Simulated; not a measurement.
Run report: C4H13GeN (charge +1), single-point calculation

- system: C4H13GeN (GeH2Me(NMeEt)), charge +1, multiplicity 2
- method: UKS PBE0-D4/def2-TZVP

The geometry comes from this level: B3LYP-D4/def2-SVP.

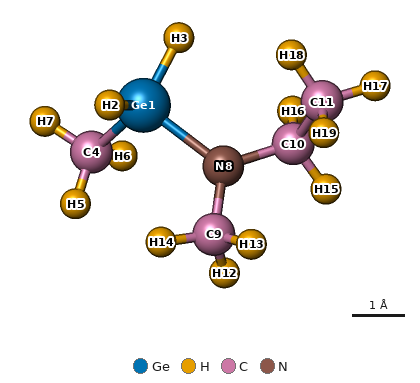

**Figure 1.** The input geometry (ball-and-stick view, seen at a tilt; atoms are numbered from 1 in the order of the input). Sticks mark near contacts.

Results in brief:

| quantity | value |
| --- | --- |
| outcome | converged |
| total energy | −62349.3502 eV |
| mean-field energy | −62349.0277 eV |
| dispersion energy | −0.3225 eV |
| ⟨S²⟩ | 0.756 |
| SCF solution under orbital rotations | stable |
| HOMO (either spin) | −12.90 eV |
| LUMO (either spin) | −8.54 eV |
| hardware | 4 threads of Arm Neoverse V2, 23 GiB of memory available, shared host |
| wall time | 14 s (CPU time 54 s) |
| peak memory | 1.4 GiB |

Input file:
```yaml
crystal:
  periodic: [false, false, false]
  atoms:
    - {symbol: Ge, position_ang: [0.696496, 1.342602, 0.618967]}
    - {symbol: H, position_ang: [0.646291, 1.141288, 2.139243]}
    - {symbol: H, position_ang: [2.075920, 1.128048, -0.009751]}
    - {symbol: C, position_ang: [-0.351035, 2.833687, -0.065241]}
    - {symbol: H, position_ang: [-1.377841, 2.801869, 0.326343]}
    - {symbol: H, position_ang: [-0.365759, 2.822779, -1.164472]}
    - {symbol: H, position_ang: [0.124859, 3.766701, 0.274735]}
    - {symbol: N, position_ang: [-0.276744, -0.258976, -0.003082]}
    - {symbol: C, position_ang: [-1.603245, -0.542777, 0.479115]}
    - {symbol: C, position_ang: [0.319309, -1.193926, -0.935844]}
    - {symbol: C, position_ang: [1.219140, -2.208395, -0.194117]}
    - {symbol: H, position_ang: [-2.330392, -0.371350, -0.340694]}
    - {symbol: H, position_ang: [-1.689029, -1.608040, 0.759891]}
    - {symbol: H, position_ang: [-1.869597, 0.093898, 1.333348]}
    - {symbol: H, position_ang: [-0.479430, -1.721894, -1.480812]}
    - {symbol: H, position_ang: [0.928580, -0.625308, -1.657386]}
    - {symbol: H, position_ang: [1.645404, -2.895145, -0.940157]}
    - {symbol: H, position_ang: [2.047286, -1.707236, 0.328322]}
    - {symbol: H, position_ang: [0.639788, -2.797808, 0.531585]}
basis:
  gaussian: {orbitals: def2-TZVP, initial_orbitals: start.molden}
total_charge: 1
magnetization: {spin_polarized: true, initial_magnetization: 1}
hamiltonian: {xc: pbe0, dispersion: d4}
scf: {omitted_lower_state_checks: [starts]}
output: {orbitals: {seedname: orbitals}}
```

Command:
```bash
dft run in.yaml --threads 4 --pin off --events-out ev --progress --plain --max-ram 8704MiB
```

What the program printed:
```
Functional definition: PBE0
  name "PBE0"
  cite "Adamo & Barone, J. Chem. Phys. 110, 6158 (1999) doi:10.1063/1.478522"
  cite "Perdew, Burke & Ernzerhof, Phys. Rev. Lett. 77, 3865 (1996) doi:10.1103/PhysRevLett.77.3865"
  parent pbe
  parameter a = 0.25
  parameter kappa = 0.804
  parameter beta = 0.06672455060314922
  exchange = (1 - a)*pbe_x(kappa = kappa, mu = beta*pi^2/3) + a*exact_x
  correlation = pbe_c(beta = beta)
these checks for a lower state are left out or cut short: starts
1848 factors; their error is unknown
mean field evaluation 1: about -62345.6230 eV, gradient 1.1e2 eV
mean field evaluation 2: about -62348.7319 eV, gradient 3.4e0 eV
mean field evaluation 4: about -62349.0273 eV, gradient 3.8e-1 eV
mean field evaluation 8: about -62349.0277 eV, gradient 2.6e-5 eV
mean field -62349.02770240 eV, -2291.2845063745 hartree, gradient 2.6e-5 eV, S^2 0.755908; 0 other end points of the search recorded, 0 dependent functions left out
reference -62349.02773958 eV, -2291.2845077405 hartree; 38, 37 occupied and 243, 244 virtual orbitals, 1848 factors
Total energy: -62349.35024467 eV, -2291.2963595842 hartree
Checks for a lower state left out: starts
```

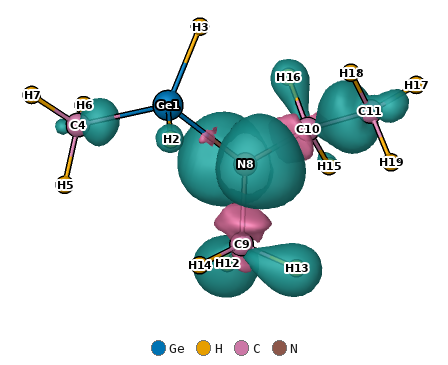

**Figure 2.** Isosurfaces of the spin density at +0.02 (teal) and −0.02 e/Å³ (pink), seen at a tilt. The unpaired spin (1 electron) lies mostly on N8 (about 0.7), in electrons by Hirshfeld's partition.

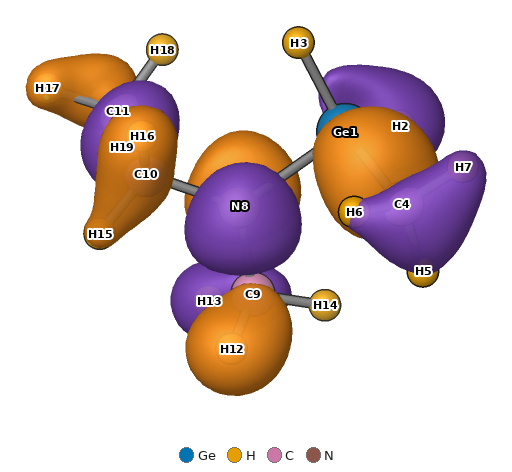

**Figure 3.** One frontier orbital at ±0.1 Å⁻³ᐟ² (orange and purple are the two phases), seen at an oblique angle. The HOMO (α), at −12.90 eV. It lies mainly on N8 (35 %), C4 (10 %) and Ge1 (10 %).

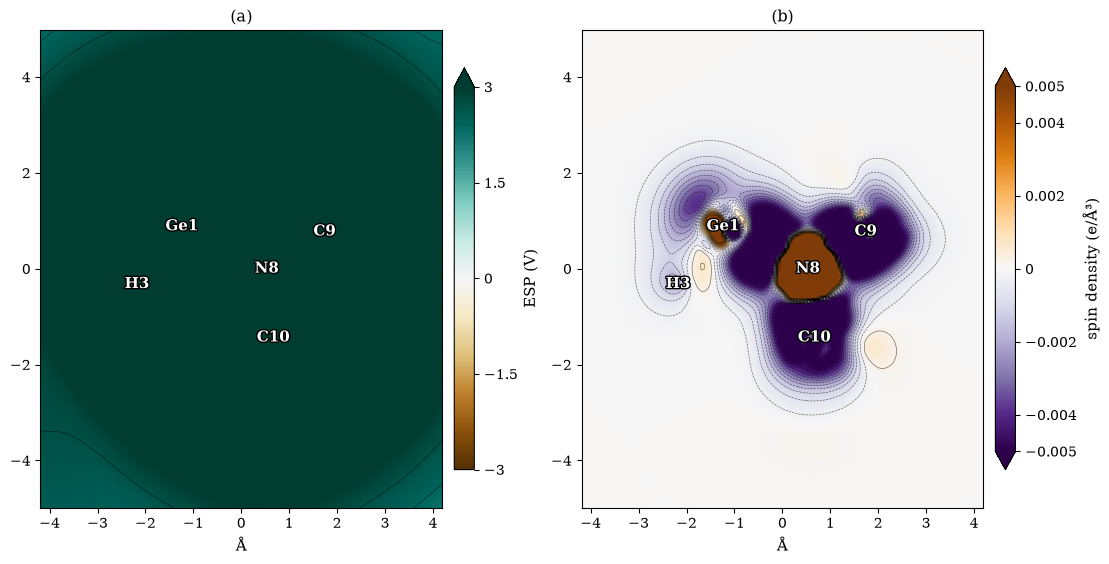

**Figure 4.** (a) molecular electrostatic potential; (b) spin density on the plane of atoms H3, Ge1 and N8. Atoms in the plane: Ge, H, N and C. The unpaired spin (1 electron) lies mostly on N8 (about 0.7), in electrons by Hirshfeld's partition. The potential has no marked negative region in this plane.

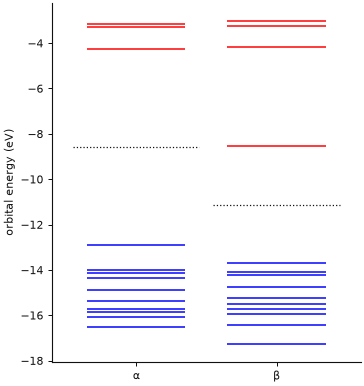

**Figure 5.** Orbital energies near the frontier for α and β spins; the dotted line parts filled from empty levels, and levels within 0.02 eV of each other stand side by side. α: highest filled −12.90 eV, lowest empty −4.28 eV, 8.62 eV apart; β: highest filled −13.71 eV, lowest empty −8.54 eV, 5.17 eV apart.
